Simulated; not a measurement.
**SiC: a line through a two-coordinate scan**

How does the energy of SiC (P6_3mc, No. 186; 8 atoms in the cell) vary with normal strain along z, at normal strain along x = −5 %?

Program: an electronic-structure code. Level of theory: DFT PBE, scalar-relativistic, plane waves, PAW. These are calculated values, not measurements.

17 further runs of the same task are left out: 17 set aside as unsound or not needed. Runs told in other sessions of the task aren't counted.

## 1. The structure to begin with

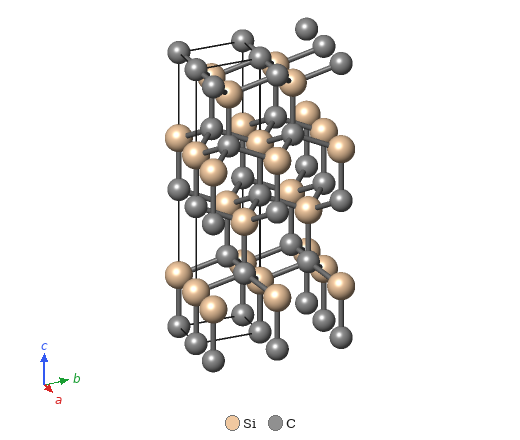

Start, viewed slightly off an axis; silicon light orange, carbon grey. 2×2×1 cells are drawn. Atoms on the faces are drawn again on the opposite ones.

Coordinates:

```
Si C
1.0
     3.09407    0.00000    0.00000
    -1.54703    2.67954    0.00000
     0.00000    0.00000   10.12917
Si C
4 4
Direct
  0.66667 0.33333 0.93784
  0.33333 0.66667 0.43784
  0.00000 0.00000 0.68790
  0.00000 0.00000 0.18790
  0.66667 0.33333 0.74981
  0.33333 0.66667 0.24981
  0.00000 0.00000 0.50045
  0.00000 0.00000 0.00045
```

It goes back to an entry of the Materials Project.

It is the result of an earlier relaxation at this level (volume 10.50 Å³/atom; gap on the mesh: 2.22 eV).

## 2. Plan of the line

The energy is mapped over two homogeneous strains (x along [1 0 0], y along [1 2 0], z along [0 0 1] of the conventional cell).

The axes are (1) normal strain along x: 7 values from −15 to 15 %; (2) normal strain along z: 7 values from −7.00 %.

Nothing else is relaxed (fractional coordinates fixed). Energies count from the relaxed crystal. Points are written as (first, second).

## 3. Grid point (−5 %, −7.00 %)

input.yaml

```yaml
crystal:
  lattice:
    - [2.9393619891, 0.0, 0.0]
    - [-1.4696809945, 2.679539109, 0.0]
    - [0.0, 0.0, 9.4201288534]
  atoms:
    - { symbol: Si, position: [0.6666666667, 0.3333333333, 0.9378436843] }
    - { symbol: Si, position: [0.3333333333, 0.6666666667, 0.4378436843] }
    - { symbol: Si, position: [0.0, 0.0, 0.6878989045] }
    - { symbol: Si, position: [0.0, 0.0, 0.1878989045] }
    - { symbol: C, position: [0.6666666667, 0.3333333333, 0.7498087506] }
    - { symbol: C, position: [0.3333333333, 0.6666666667, 0.2498087506] }
    - { symbol: C, position: [0.0, 0.0, 0.5004476606] }
    - { symbol: C, position: [0.0, 0.0, 0.0004476606] }
basis:
  ecutwfc: 520.0
kpoints:
  mp_grid: { grid: [12, 12, 4] }
hamiltonian:
  xc: pbe
  pseudopotentials: { kind: paw, paw: { folder: soft_1 } }
scf:
  occupations: { method: gaussian, width: 0.05 }
output:
  forces: true
  stress: true
  eigenvalues: true
```

Launch:

```
$ dft run input.yaml --threads 2 --pin off --max-ram 4096MiB --backend cpu --events-out ev --progress --plain --runs-dir out
```

The log of the run (excerpt; [...] marks lines left out):

```text
Warning: RAYON_NUM_THREADS=2 ignored (pool sized by the plan → 2); use --threads N
[...]
Pseudopotentials: kind: paw
Pseudopotential: Si, paw, valence charge 4, recommended cutoff 420 eV (normal), <dir>
Pseudopotential: C, paw, valence charge 4, recommended cutoff 420 eV (normal), <dir>
Functional definition: PBE
[...]
Crystal: 8 atoms, lattice volume = 74.194 Å³
Basis set: ecut = 520 eV, 2003 PW (Γ), exchange–correlation on 48×48×144 points (8 copies of the dense FFT grid, shifted against one another)
Bands: 24, of which v1, the nominal top of the filled ones, is band 16 counted from 1 (15 counted from 0)
Symmetry: 4 space group operations
Space group: Cmc21 (ITA 36), of the structure as read, at distance tolerance 4.2e-5 Å
k-points: 129 of 576 (time reversal used)
[...]
SCF iter   1: F=—  HF=-3554.753517 eV  |F-HF|=—  |Δ(HF+E_count)|=         —  Δρ=1.62e-1  dr2=2.26e1  ethr=3.10e-3  ⟨swp⟩=6.8  Hψ=18268  notcnv=0  defer=38
[...]
SCF iter   8: F=-3547.319528 eV  HF=-3547.319528 eV  |F-HF|=7.43e-9  |Δ(HF+E_count)|=   5.64e-8  Δρ=4.46e-6  dr2=7.03e-9  ethr=3.13e-10  ⟨swp⟩=13.3  Hψ=18587  notcnv=0
[...]
SCF converged after 8 iterations
Free energy (F): -3547.319528 eV
[...]
E sigma→0 (E₀):  -3547.319528 eV
Fermi energy:    12.033132 eV
[...]
--- Forces (eV/Å), atoms counted from 1 ---
  atom   1  Si     0.00000000     0.53960626     0.82755565
  atom   2  Si    -0.00000000    -0.53960626     0.82755565
  atom   3  Si    -0.00000000    -0.49347868     1.00363298
  atom   4  Si     0.00000000     0.49347868     1.00363298
  atom   5  C      0.00000000     0.68490860    -0.93061469
  atom   6  C     -0.00000000    -0.68490860    -0.93061469
  atom   7  C      0.00000000     0.48705308    -0.90056024
  atom   8  C     -0.00000000    -0.48705308    -0.90056024
[...]
--- Stress (GPa, compression-positive) ---
       37.360062      -0.000000      -0.000000
       -0.000000       9.091563      -0.000000
       -0.000000      -0.000000      57.717199
  P = ⅓ Tr σ = 34.7229 GPa (347.229 kbar)
--- Band table (eV; the first three rows and the last of 129) ---
  k-point 0: bands = ["-5.3988", "-4.0313", "-3.9611", "-1.0035", "1.8511", "6.7784", "6.8420", "9.2505", "9.6720", "9.7964", "9.9909", "10.2092", "10.4082", "10.7142", "11.1023", "11.1305", "16.0520", "16.6072", "17.5271", "17.6594", "18.2031", "18.2501", "18.6011"]
[...]
```

It took 9.6 s on 2 threads of Intel Xeon Platinum 8488C (Sapphire Rapids), shared host; peak memory 0.55 GiB.

Energy on the map's scale: 168 meV/atom.

## 4. Point (−5 %, −4.67 %)

input.yaml, as its differences from that of step 3:

```diff
@@ -4,3 +4,3 @@
     - [-1.4696809945, 2.679539109, 0.0]
-    - [0.0, 0.0, 9.4201288534]
+    - [0.0, 0.0, 9.6561385333]
   atoms:
```

Launch:

```
$ dft run input.yaml --threads 2 --pin off --max-ram 4096MiB --backend cpu --events-out ev --progress --plain --runs-dir out
```

The log of the run (excerpt; [...] marks lines left out):

```text
[...]
SCF converged after 8 iterations
Free energy (F): -3547.858580 eV
[...]
E sigma→0 (E₀):  -3547.858580 eV
Fermi energy:    11.767557 eV
[...]
--- Forces (eV/Å), atoms counted from 1 ---
  atom   1  Si     0.00000000     0.51536271     0.28477264
  atom   2  Si    -0.00000000    -0.51536271     0.28477264
  atom   3  Si    -0.00000000    -0.48272027     0.37962824
  atom   4  Si     0.00000000     0.48272027     0.37962824
  atom   5  C      0.00000000     0.64990178    -0.33627172
  atom   6  C     -0.00000000    -0.64990178    -0.33627172
  atom   7  C      0.00000000     0.47544088    -0.32812107
  atom   8  C     -0.00000000    -0.47544088    -0.32812107
[...]
--- Stress (GPa, compression-positive) ---
       35.214068      -0.000000      -0.000000
       -0.000000       7.477184       0.000000
       -0.000000       0.000000      35.838879
  P = ⅓ Tr σ = 26.1767 GPa (261.767 kbar)
--- Band table (eV; the first three rows and the last of 129) ---
  k-point 0: bands = ["-5.5230", "-4.2255", "-4.1706", "-1.4433", "1.5921", "6.2805", "6.3325", "9.0888", "9.5110", "9.5935", "9.7644", "10.0080", "10.1798", "10.4245", "10.6957", "10.8118", "15.8722", "16.3684", "17.2183", "17.3806", "17.8933", "17.9309", "18.3707"]
[...]
```

Wall time 9.6 s (2 threads of Intel Xeon Platinum 8488C (Sapphire Rapids), shared host); peak memory 0.57 GiB.

On the map this point reads 101 meV/atom.

## 5. Grid point (−5 %, −2.33 %)

input.yaml, as its differences from that of step 4:

```diff
@@ -4,3 +4,3 @@
     - [-1.4696809945, 2.679539109, 0.0]
-    - [0.0, 0.0, 9.6561385333]
+    - [0.0, 0.0, 9.8931611302]
   atoms:
```

Launch:

```
$ dft run input.yaml --threads 2 --pin off --max-ram 4096MiB --backend cpu --events-out ev --progress --plain --runs-dir out
```

The log of the run (excerpt; [...] marks lines left out):

```text
Warning: RAYON_NUM_THREADS=2 ignored (pool sized by the plan → 2); use --threads N
[...]
[... 4 set-up lines as earlier in the session ...]
[...]
Crystal: 8 atoms, lattice volume = 77.920 Å³
Basis set: ecut = 520 eV, 2117 PW (Γ), exchange–correlation on 48×48×150 points (8 copies of the dense FFT grid, shifted against one another)
Bands: 24, of which v1, the nominal top of the filled ones, is band 16 counted from 1 (15 counted from 0)
[... 1 set-up line as earlier in the session ...]
Space group: Cmc21 (ITA 36), of the structure as read, at distance tolerance 4.3e-5 Å
k-points: 129 of 576 (time reversal used)
[...]
SCF converged after 8 iterations
Free energy (F): -3548.165542 eV
[...]
E sigma→0 (E₀):  -3548.165542 eV
Fermi energy:    11.517745 eV
[...]
--- Forces (eV/Å), atoms counted from 1 ---
  atom   1  Si     0.00000000     0.49156172    -0.08516661
  atom   2  Si    -0.00000000    -0.49156172    -0.08516661
  atom   3  Si    -0.00000000    -0.47035486    -0.05249124
  atom   4  Si     0.00000000     0.47035486    -0.05249124
  atom   5  C      0.00000000     0.61636073     0.07449676
  atom   6  C     -0.00000000    -0.61636073     0.07449676
  atom   7  C      0.00000000     0.46239904     0.06314578
  atom   8  C     -0.00000000    -0.46239904     0.06314578
[...]
--- Stress (GPa, compression-positive) ---
       33.247253      -0.000000      -0.000000
       -0.000000       6.063541       0.000000
       -0.000000       0.000000      17.392465
  P = ⅓ Tr σ = 18.9011 GPa (189.011 kbar)
--- Band table (eV; the first three rows and the last of 129) ---
[... band rows left out ...]
[...]
```

Run time: 11 s. Hardware: 2 threads of Intel Xeon Platinum 8488C (Sapphire Rapids), shared host; peak memory 0.56 GiB.

On the map this point reads 62 meV/atom.

## 6. The run at (−5 %, 0.00 %)

input.yaml, as its differences from that of step 5:

```diff
@@ -4,3 +4,3 @@
     - [-1.4696809945, 2.679539109, 0.0]
-    - [0.0, 0.0, 9.8931611302]
+    - [0.0, 0.0, 10.1291708101]
   atoms:
```

Launch:

```
$ dft run input.yaml --threads 2 --pin off --max-ram 4096MiB --backend cpu --events-out ev --progress --plain --runs-dir out
```

The log of the run (excerpt; [...] marks lines left out):

```text
Warning: RAYON_NUM_THREADS=2 ignored (pool sized by the plan → 2); use --threads N
[...]
[... 4 set-up lines as earlier in the session ...]
[...]
Crystal: 8 atoms, lattice volume = 79.779 Å³
Basis set: ecut = 520 eV, 2169 PW (Γ), exchange–correlation on 48×48×160 points (8 copies of the dense FFT grid, shifted against one another)
Bands: 24, of which v1, the nominal top of the filled ones, is band 16 counted from 1 (15 counted from 0)
[... 2 set-up lines as earlier in the session ...]
k-points: 129 of 576 (time reversal used)
[...]
SCF converged after 8 iterations
Free energy (F): -3548.275453 eV
[...]
E sigma→0 (E₀):  -3548.275453 eV
Fermi energy:    11.200434 eV
[...]
--- Forces (eV/Å), atoms counted from 1 ---
  atom   1  Si     0.00000000     0.46834893    -0.30968583
  atom   2  Si    -0.00000000    -0.46834893    -0.30968583
  atom   3  Si    -0.00000000    -0.45672883    -0.32393486
  atom   4  Si     0.00000000     0.45672883    -0.32393486
  atom   5  C      0.00000000     0.58432021     0.33081258
  atom   6  C     -0.00000000    -0.58432021     0.33081258
  atom   7  C      0.00000000     0.44821042     0.30276915
  atom   8  C     -0.00000000    -0.44821042     0.30276915
[...]
--- Stress (GPa, compression-positive) ---
       31.454787      -0.000000       0.000000
       -0.000000       4.835396      -0.000000
        0.000000      -0.000000       2.012651
  P = ⅓ Tr σ = 12.7676 GPa (127.676 kbar)
--- Band table (eV; the first three rows and the last of 129) ---
[... band rows left out ...]
[...]
```

Run time: 10 s. Hardware: 2 threads of Intel Xeon Platinum 8488C (Sapphire Rapids), shared host; peak memory 0.58 GiB.

On the map this point reads 49 meV/atom.

## 7. Point (−5 %, 2.33 %)

input.yaml, as its differences from that of step 6:

```diff
@@ -4,3 +4,3 @@
     - [-1.4696809945, 2.679539109, 0.0]
-    - [0.0, 0.0, 10.1291708101]
+    - [0.0, 0.0, 10.36518049]
   atoms:
```

Launch:

```
$ dft run input.yaml --threads 2 --pin off --max-ram 4096MiB --backend cpu --events-out ev --progress --plain --runs-dir out
```

The log of the run (excerpt; [...] marks lines left out):

```text
[...]
SCF converged after 8 iterations
Free energy (F): -3548.222031 eV
[...]
E sigma→0 (E₀):  -3548.222031 eV
Fermi energy:    10.888161 eV
[...]
--- Forces (eV/Å), atoms counted from 1 ---
  atom   1  Si     0.00000000     0.44555576    -0.41601663
  atom   2  Si    -0.00000000    -0.44555576    -0.41601663
  atom   3  Si    -0.00000000    -0.44197512    -0.46572265
  atom   4  Si     0.00000000     0.44197512    -0.46572265
  atom   5  C      0.00000000     0.55339084     0.46179660
  atom   6  C     -0.00000000    -0.55339084     0.46179660
  atom   7  C      0.00000000     0.43291736     0.41988834
  atom   8  C     -0.00000000    -0.43291736     0.41988834
[...]
--- Stress (GPa, compression-positive) ---
       29.810326      -0.000000      -0.000000
       -0.000000       3.764796      -0.000000
       -0.000000      -0.000000     -10.831779
  P = ⅓ Tr σ = 7.5811 GPa (75.811 kbar)
--- Band table (eV; the first three rows and the last of 129) ---
  k-point 0: bands = ["-5.8813", "-4.7808", "-4.7599", "-2.6551", "0.9620", "4.9483", "4.9790", "8.6151", "9.0013", "9.0379", "9.1240", "9.4256", "9.4593", "9.5369", "9.6210", "10.0082", "15.1118", "15.3819", "15.6957", "16.3836", "16.8521", "17.1676", "17.2109"]
[...]
```

It took 11 s on 2 threads of Intel Xeon Platinum 8488C (Sapphire Rapids), shared host; peak memory 0.58 GiB.

Energy on the map's scale: 55 meV/atom.

(Continued in part 2 of 2.)
